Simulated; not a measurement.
# V_Li in LiTaO₃: formation energy and charge states

A Li vacancy (V_Li) in LiTaO₃ (R3c), in a supercell of 80 atoms. The total energies were computed with r²SCAN, at geometries from PBEsol. Formation energies are given with chemical potentials of the pure elements. For Li this is the Li-rich limit, where the defect costs the most; other conditions shift all charge states alike. The solid line is the lowest formation energy, dotted lines continue each charge state, and the slope is the charge.

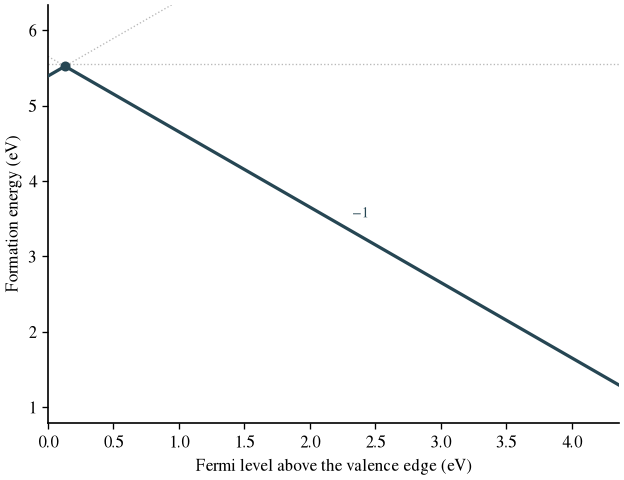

**Which charge state is the lowest with the Fermi level 2.6 eV above the valence edge, and what does the defect cost there?** −1, at 3.05 eV.

**Where is the level ε(+1/−1)?** 0.13 eV above the valence edge, which is 4.23 eV below the conduction edge.

**Does it act as a donor or an acceptor when the Fermi level is in the middle of the gap?** As an acceptor: it is negatively charged.

Levels within about 0.2 eV of a band edge can't be told from shallow ones in a cell of 80 atoms. Charge states from +1 to −1 were run. Charged states carry corrections for the periodic images and the potential's zero, of up to 0.15 eV. The gap is 4.36 eV in r²SCAN, as a rule still less than the measured one.

Measured cost of this study's runs, whether or not they are used above, all on 4 threads of Arm Neoverse V1, shared host:

| run | level | formula | atoms | charge | k-mesh | cutoff | wall time |
| --- | --- | --- | --- | --- | --- | --- | --- |
| SCF | r2SCAN | Li15Ta16O48 | 79 | -1 | 1×1×1 | 500 eV | 40 s |
| SCF | r2SCAN, spin-polarised | Li15Ta16O48 | 79 | 0 | 1×1×1 | 500 eV | 2.8 min |
| SCF | r2SCAN | Li15Ta16O48 | 79 | +1 | 1×1×1 | 500 eV | 55 s |
| SCF | r2SCAN, spin-polarised | Li15Ta16O48 | 79 | +1 | 1×1×1 | 500 eV | 2.6 min |
| SCF and bands | r2SCAN | LiTaO3 | 10 | 0 | 2×2×2 | 500 eV | 26 s |
| place-levels (post-processing) | r2SCAN | Li15Ta16O48 | 79 | 0 | – | – | 0.28 s |

Each time is that of one step. Some steps read the files of earlier runs, which need not all be listed here.
